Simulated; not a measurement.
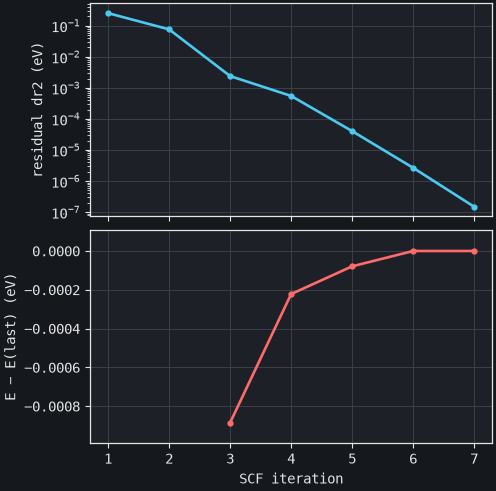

Convergence history. SCF iterations of a calculation: density residual dr2, Harris–Foulkes energy less its last value. The run: GeIrPt₆ (C2/m, 16 atoms in the cell), by the program, DFT PBEsol, scalar-relativistic, plane waves, PAW; cutoff 420 eV, 6×6×6 k-mesh, Gaussian smearing of 0.1 eV. The starting density is a sum of atomic densities corrected by a trained network. The first two energies lie far off the scale and aren't drawn.

It did not finish: the time limit cut it off after 7 iterations. The residual is still falling at the last step (down to 1.5 × 10⁻⁷). From the first spectrum the program read the system as a metal and chose the Kerker preconditioner. The residual starts near 0.3 and ends near 10⁻⁷ eV.

Time and hardware: the PBEsol cell relaxation behind this was stopped at its time limit after 1.8 min of wall time on 2 threads of Arm Neoverse V1. Shared host; development build.
